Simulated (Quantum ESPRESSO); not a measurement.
# MgS (Niningerite): phonons by level of theory

Wanted: the same phonon run on MgS (Niningerite) at several levels.

Program: Quantum ESPRESSO 7.5. Level of theory: DFT LDA, scalar-relativistic, plane waves, PseudoDojo norm-conserving pseudopotentials. Results are calculated unless marked as measured.

### Step 1. Starting point

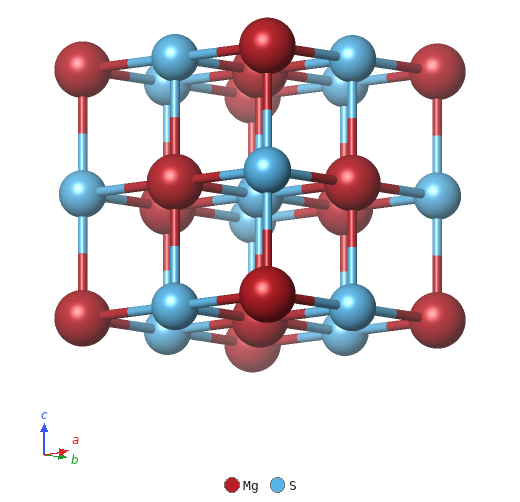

The starting structure, seen from a free direction (magnesium red, sulfur blue). This picture shows the conventional cell, with its axes. Some periodic images of atoms are drawn too.

### Step 2. A probe with smearing

Before anything dear is run, a loose run with smearing shows whether this is a metal and how far the cell is from rest.

probe.in

```
&control
   calculation = 'scf'
   prefix = 'x'
   outdir = './tmp'
   pseudo_dir = './pseudo'
   tprnfor = .true.
   tstress = .true.
   verbosity = 'high'
/
&system
   ibrav = 0
   nat = 2
   ntyp = 2
   ecutwfc = 84.0
   occupations = 'smearing'
   smearing = 'gaussian'
   degauss = 0.01
/
&electrons
   conv_thr = 1.0d-07
   mixing_beta = 0.7
   electron_maxstep = 100
/
ATOMIC_SPECIES
 Mg     24.3050  Mg.upf
 S      32.0600  S.upf
CELL_PARAMETERS angstrom
     0.000000000    2.601650000    2.601650000
     2.601650000    0.000000000    2.601650000
     2.601650000    2.601650000    0.000000000
ATOMIC_POSITIONS crystal
 Mg     0.000000000   0.000000000   0.000000000
 S      0.500000000   0.500000000   0.500000000
K_POINTS automatic
 6 6 6 0 0 0
```

Started as:

```bash
$ OMP_NUM_THREADS=1 mpirun -n 4 pw.x -nk 4 -in probe.in > probe.out
```

The program printed:

```text
[banners, grids, parts of the stress and lines that vanish by symmetry left out]
Program PWSCF v.7.5
     Message from routine setup:
     using ibrav=0 with symmetry is DISCOURAGED, use correct ibrav instead
[...]
kinetic-energy cutoff     =      84.0000  Ry
     charge density cutoff     =     336.0000  Ry
     scf convergence threshold =      1.0E-07
[...]
Exchange-correlation= SLA  PW   NOGX NOGC
                           (   1   4   0   0   0   0   0)
[...]
48 Sym. Ops., with inversion, found
[...]
(     0          1          0      )
                  (     0          0          1      )
[...]
( -0.0000000  1.0000000  0.0000000 )
                  ( -0.0000000  0.0000000  1.0000000 )
[...]
(     1          0         -1      )
                  (     0          0         -1      )
[...]
(  0.0000000 -1.0000000 -0.0000000 )
[...]
(    -1          1          0      )
                  (     0          1         -1      )
[...]
( -1.0000000  0.0000000 -0.0000000 )
                  ( -0.0000000  1.0000000 -0.0000000 )
[...]
number of k points=    16  Gaussian smearing, width (Ry)=  0.0100
[...]
End of self-consistent calculation
[...]
the Fermi energy is     7.9961 ev
!    total energy              =    -140.89756117 Ry
[...]
convergence has been achieved in   6 iterations
[...]
atom    1 type  1   force =     0.00000000    0.00000000    0.00000000
     atom    2 type  2   force =    -0.00000000    0.00000000    0.00000000
[...]
Total force =     0.000000     Total SCF correction =     0.000000
[...]
total   stress  (Ry/bohr**3)                   (kbar)     P=      -31.47
[...]
XML data file, charge density, pseudopotentials, collected wavefunctions

   JOB DONE.
```

Elapsed: 5.7 s, on 4 MPI ranks of Intel Xeon at 2.70GHz, shared host.

Numbers from this step:

* volume per atom: 17.61 Å³
* pressure: -3.147 GPa
* gap on the k-mesh: 2.559 eV

A gap of 2.6 eV opens on this mesh, so the crystal is taken as an insulator; the start stands at -3.1 GPa.

### Step 3. Relaxing the cell and atoms

The relaxation runs at a cutoff a fifth above that of the response, since stress converges more slowly with the basis than frequencies do. Forces and stress are brought to rest with tight thresholds.

relax.in

```
&control
   calculation = 'vc-relax'
   prefix = 'x'
   outdir = './tmp'
   pseudo_dir = './pseudo'
   tprnfor = .true.
   tstress = .true.
   forc_conv_thr = 2.0d-05
   etot_conv_thr = 1.0d-07
   nstep = 40
/
&system
   ibrav = 0
   nat = 2
   ntyp = 2
   ecutwfc = 101
   occupations = 'fixed'
   nbnd = 10
/
&electrons
   conv_thr = 1.0d-11
   mixing_beta = 0.7
   electron_maxstep = 100
/
&ions
/
&cell
   press_conv_thr = 0.2
/
ATOMIC_SPECIES
 Mg     24.3050  Mg.upf
 S      32.0600  S.upf
CELL_PARAMETERS angstrom
     0.000000000    2.601650000    2.601650000
     2.601650000    0.000000000    2.601650000
     2.601650000    2.601650000    0.000000000
ATOMIC_POSITIONS crystal
 Mg     0.000000000   0.000000000   0.000000000
 S      0.500000000   0.500000000   0.500000000
K_POINTS automatic
 6 6 6 0 0 0
```

Started as:

```bash
$ OMP_NUM_THREADS=1 mpirun -n 4 pw.x -nk 4 -in relax.in > relax.out
```

The program printed:

```text
[banners, grids, parts of the stress and lines that vanish by symmetry left out]
[banner, memory and clock lines left out]
Program PWSCF v.7.5

[...]
kinetic-energy cutoff     =     101.0000  Ry
     charge density cutoff     =     404.0000  Ry
     scf convergence threshold =      1.0E-11
[...]
energy convergence thresh.=      1.0E-07
     force convergence thresh. =      2.0E-05
     press convergence thresh. =      2.0E-01
     Exchange-correlation= SLA  PW   NOGX NOGC
                           (   1   4   0   0   0   0   0)
[...]
48 Sym. Ops., with inversion, found
[...]
number of k points=    16
[...]
End of self-consistent calculation
[...]
highest occupied, lowest unoccupied level (ev):     6.1711    8.7305
!    total energy              =    -140.89759393 Ry
[...]
convergence has been achieved in  10 iterations
[...]
atom    1 type  1   force =    -0.00000000    0.00000000   -0.00000000
     atom    2 type  2   force =     0.00000000    0.00000000   -0.00000000
     Total force =     0.000000     Total SCF correction =     0.000000
[...]
total   stress  (Ry/bohr**3)                   (kbar)     P=      -31.42
[...]
number of bfgs steps    =   0
[...]
CELL_PARAMETERS (angstrom)
[...]
ATOMIC_POSITIONS (crystal)
Mg               0.0000000000       -0.0000000000        0.0000000000
S                0.5000000000        0.5000000000        0.5000000000
[...]
New effective cutoffs (rho, wfc):  407.35  102.08
[...]
End of self-consistent calculation
[...]
highest occupied, lowest unoccupied level (ev):     6.3580    8.9508
!    total energy              =    -140.89825536 Ry
[...]
convergence has been achieved in   6 iterations
[...]
atom    1 type  1   force =     0.00000000    0.00000000    0.00000000
     atom    2 type  2   force =     0.00000000    0.00000000    0.00000000
     Total force =     0.000000     Total SCF correction =     0.000000
[...]
total   stress  (Ry/bohr**3)                   (kbar)     P=      -19.79
[...]
number of bfgs steps    =   1
[...]
CELL_PARAMETERS (angstrom)
[...]
ATOMIC_POSITIONS (crystal)
Mg               0.0000000000       -0.0000000000        0.0000000000
S                0.5000000000        0.5000000000        0.5000000000
[...]
New effective cutoffs (rho, wfc):  414.00  103.74
[...]
End of self-consistent calculation
[...]
highest occupied, lowest unoccupied level (ev):     6.6464    9.2891
!    total energy              =    -140.89865277 Ry
[...]
convergence has been achieved in   7 iterations
[...]
atom    1 type  1   force =     0.00000000    0.00000000    0.00000000
     atom    2 type  2   force =     0.00000000    0.00000000    0.00000000
     Total force =     0.000000     Total SCF correction =     0.000000
[...]
total   stress  (Ry/bohr**3)                   (kbar)     P=       -0.67
[...]
number of bfgs steps    =   2
[...]
CELL_PARAMETERS (angstrom)
[...]
ATOMIC_POSITIONS (crystal)
[...]
New effective cutoffs (rho, wfc):  414.23  103.80
[...]
End of self-consistent calculation
[...]
highest occupied, lowest unoccupied level (ev):     6.6565    9.3010
!    total energy              =    -140.89865319 Ry
[...]
convergence has been achieved in   6 iterations
[...]
atom    1 type  1   force =    -0.00000000   -0.00000000   -0.00000000
     atom    2 type  2   force =     0.00000000    0.00000000    0.00000000
     Total force =     0.000000     Total SCF correction =     0.000000
[...]
total   stress  (Ry/bohr**3)                   (kbar)     P=        0.03
[...]
number of bfgs steps    =   3
[...]
small trust_radius: resetting bfgs history
[...]
CELL_PARAMETERS (angstrom)
[...]
ATOMIC_POSITIONS (crystal)
[...]
New effective cutoffs (rho, wfc):  414.22  103.80
[...]
End of self-consistent calculation
[...]
highest occupied, lowest unoccupied level (ev):     6.6564    9.3008
!    total energy              =    -140.89865319 Ry
[...]
convergence has been achieved in   3 iterations
[...]
atom    1 type  1   force =     0.00000000    0.00000000   -0.00000000
     atom    2 type  2   force =    -0.00000000   -0.00000000   -0.00000000
     Total force =     0.000000     Total SCF correction =     0.000000
[...]
total   stress  (Ry/bohr**3)                   (kbar)     P=        0.02
[...]
bfgs converged in   5 scf cycles and   4 bfgs steps
[...]
End of BFGS Geometry Optimization
     Final enthalpy           =    -140.8986531910 Ry
     File ./tmp/x.bfgs deleted, as requested
[...]
CELL_PARAMETERS (angstrom)
[...]
ATOMIC_POSITIONS (crystal)
Mg              -0.0000000000       -0.0000000000       -0.0000000000
S                0.5000000000        0.5000000000        0.5000000000
[...]
Final scf calculation at the relaxed structure.
[...]
kinetic-energy cutoff     =     101.0000  Ry
     charge density cutoff     =     404.0000  Ry
     scf convergence threshold =      1.0E-13
[...]
press convergence thresh. =      2.0E-01
     Exchange-correlation= SLA  PW   NOGX NOGC
                           (   1   4   0   0   0   0   0)
[...]
48 Sym. Ops., with inversion, found
[...]
number of k points=    16
[...]
End of self-consistent calculation
[...]
highest occupied, lowest unoccupied level (ev):     6.6564    9.3008
!    total energy              =    -140.89865104 Ry
[...]
convergence has been achieved in  11 iterations
[...]
atom    1 type  1   force =     0.00000000   -0.00000000   -0.00000000
     atom    2 type  2   force =     0.00000000    0.00000000    0.00000000
     Total force =     0.000000     Total SCF correction =     0.000000
[...]
total   stress  (Ry/bohr**3)                   (kbar)     P=       -0.00
[...]
XML data file, charge density, pseudopotentials, collected wavefunctions
```

Wall time 23 s (4 MPI ranks); 91 s of CPU time.

Step by step:

| step | energy less that of the first step (eV) | largest force (eV/Å) | pressure (GPa) | volume (Å³) |
| --- | --- | --- | --- | --- |
| 1 | 0.0000 | 0.0000 | -3.14 | 35.22 |
| 2 | -0.0090 | 0.0000 | -1.98 | 34.66 |
| 3 | -0.0144 | 0.0000 | -0.07 | 33.83 |
| 4 | -0.0144 | 0.0000 | 0.00 | 33.80 |
| 5 | -0.0144 | 0.0000 | 0.00 | 33.80 |
| 6 | -0.0144 | 0.0000 | 0.00 | 33.80 |

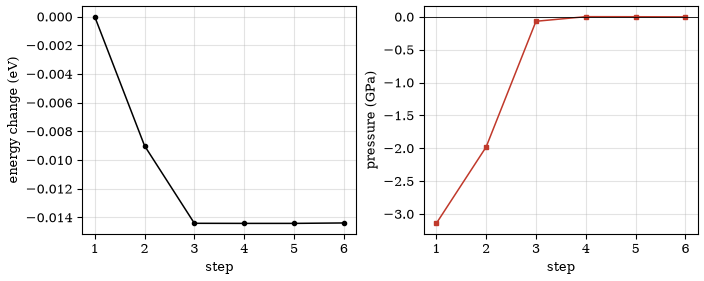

Energy and pressure along the relaxation.

| conventional cell, symmetrised | before | after | change |
| --- | --- | --- | --- |
| a (Å) | 5.203 | 5.132 | -1.4 % |
| b (Å) | 5.203 | 5.132 | -1.4 % |
| c (Å) | 5.203 | 5.132 | -1.4 % |
| volume (Å³/atom) | 17.61 | 16.90 | -4.0 % |

Final coordinates:

```xyz
2
Lattice="0.0000 2.5662 2.5662 2.5662 0.0000 2.5662 2.5662 2.5662 0.0000" Properties=species:S:1:pos:R:3 pbc="T T T"
Mg    0.0000    0.0000    0.0000
S     2.5662    2.5662    2.5662
```

The last row of the table of steps is pw.x's closing run on a basis chosen anew for the final cell, so its energy can jump.

Numbers from this step:

```
volume per atom   : 16.90 Å³
pressure          : 0 GPa
gap on the k-mesh : 2.644 eV
```

The volume changes by -4.0 % from the cell with which this run began.

### Step 4. Ground state

The response is built on this ground state, so it is converged far tighter than an energy would need. With a gap, occupations are fixed, which also allows the response to an electric field.

scf.in

```
&control
   calculation = 'scf'
   prefix = 'x'
   outdir = './tmp'
   pseudo_dir = './pseudo'
   tprnfor = .true.
   tstress = .true.
/
&system
   ibrav = 0
   nat = 2
   ntyp = 2
   ecutwfc = 84.0
   occupations = 'fixed'
   nbnd = 10
/
&electrons
   conv_thr = 1.0d-12
   mixing_beta = 0.7
   electron_maxstep = 100
/
ATOMIC_SPECIES
 Mg     24.3050  Mg.upf
 S      32.0600  S.upf
CELL_PARAMETERS angstrom
     0.000000000    2.566206456    2.566206456
     2.566206456    0.000000000    2.566206456
     2.566206456    2.566206456    0.000000000
ATOMIC_POSITIONS crystal
 Mg     0.000000000   0.000000000   0.000000000
 S      0.500000000   0.500000000   0.500000000
K_POINTS automatic
 6 6 6 0 0 0
```

Started as:

```bash
$ OMP_NUM_THREADS=1 mpirun -n 4 pw.x -nk 4 -in scf.in > scf.out
```

The program printed:

```text
[banners, grids, parts of the stress and lines that vanish by symmetry left out]
[banner, memory and clock lines left out]
Program PWSCF v.7.5

[...]
kinetic-energy cutoff     =      84.0000  Ry
     charge density cutoff     =     336.0000  Ry
     scf convergence threshold =      1.0E-12
[...]
Exchange-correlation= SLA  PW   NOGX NOGC
                           (   1   4   0   0   0   0   0)
[...]
48 Sym. Ops., with inversion, found
[...]
number of k points=    16
[...]
End of self-consistent calculation
[...]
highest occupied, lowest unoccupied level (ev):     6.6564    9.3009
!    total energy              =    -140.89861756 Ry
[...]
convergence has been achieved in  11 iterations
[...]
atom    1 type  1   force =     0.00000000    0.00000000    0.00000000
     atom    2 type  2   force =    -0.00000000   -0.00000000    0.00000000
     Total force =     0.000000     Total SCF correction =     0.000000
[...]
total   stress  (Ry/bohr**3)                   (kbar)     P=       -0.15
[...]
XML data file, charge density, pseudopotentials, collected wavefunctions
```

It took 9 s on 4 MPI ranks; 29 s of CPU time.

Read from the output:

* pressure: -0.015 GPa
* gap on the k-mesh: 2.645 eV

The cell stands at -0.015 GPa, close enough for phonons.

(Continued in part 2 of 3.)

[Host names and launcher messages were left out of these logs when they were recorded.]

[Logs are printed without paths, hosts, clocks, repeated set-up lines and the standing remarks that a program may print on its own settings, such as how far it seeks lower states.]

[Hosts, paths, dates, database ids (printed as entryN), source tags and the programs' standing remarks are cut or masked in the printed files.]
